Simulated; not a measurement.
# B on the N site in Ge₃N₄: how the atoms around it move

B on the N site in Ge₃N₄, a crystal with space group P6₃/m: neutral, in a supercell of 56 atoms whose total spin moment was set to 2 μB. The atoms were relaxed with PBEsol.

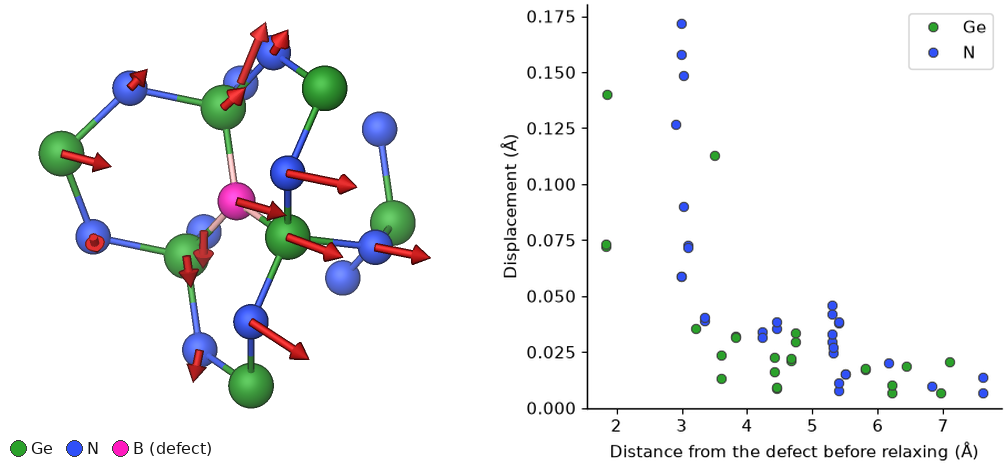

Left: the surroundings of the defect before relaxing, with arrows 9 times as long as the displacements. Right: how far each other atom moves.

The nearest neighbours of the B atom are three Ge. Their distance from it grows from 1.84 to 1.92 Å on average. B itself leaves the site's centre by 0.11 Å. The largest displacement of another atom is 0.17 Å; beyond 4.0 Å, half the shortest distance between a defect and its periodic image, no atom moves by more than 0.05 Å.

Run time: 94 s on 8 threads of Arm Neoverse V1, shared host (relaxation of atoms, PBEsol, spin-polarised, Ge24BN31, 56 atoms, k-mesh 1×1×1, cutoff 420 eV).
